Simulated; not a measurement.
# Optical absorption of SnO₂ by LDA, r²SCAN and PBE

Cassiterite (SnO₂), space group P4₂/mnm (No. 136), a = 4.738 Å and c = 3.187 Å. The same cell was run with LDA, r²SCAN and PBE on 6 × 6 × 8 k-points with the bands interpolated in between, from independent transitions between the bands. The plot shows ε₂ for a field along the optic axis.

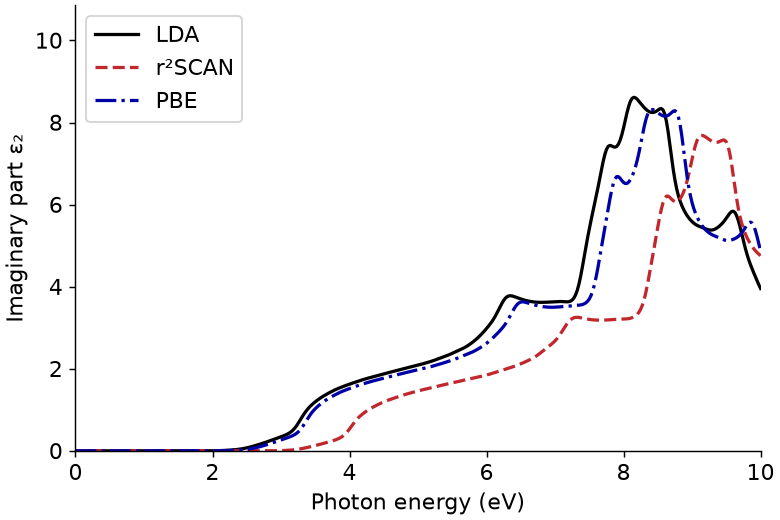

| functional | smallest vertical gap (eV) | ε∞, field along the optic axis |
| --- | --- | --- |
| LDA | 1.14 | 4.90 |
| r²SCAN | 1.98 | 4.22 |
| PBE | 1.28 | 4.73 |

r²SCAN opens the widest vertical gap, 1.98 eV, 0.84 eV more than LDA, and has the lowest ε∞. Moved up by 0.95 eV, the curve of LDA stays within 16 % of the tallest peak from that of r²SCAN. Excitons are missing, so measured absorption is stronger near its onset. Local fields are left out. All of these functionals as a rule give too small a gap. Spin–orbit coupling, sizeable for Sn, isn't included.

Values given without a source come from calculations.

Run times and hardware (SCF, optical response and bands, SnO2, 6 atoms, k-mesh 5×5×7, dense mesh 6×6×8), all on 4 threads of Intel Xeon at 2.50GHz (Skylake/Cascade Lake), shared host:

| level | cutoff | wall time |
| --- | --- | --- |
| LDA | 420 eV | 52 s |
| r2SCAN | 500 eV | 77 s |
| PBE | 420 eV | 50 s |
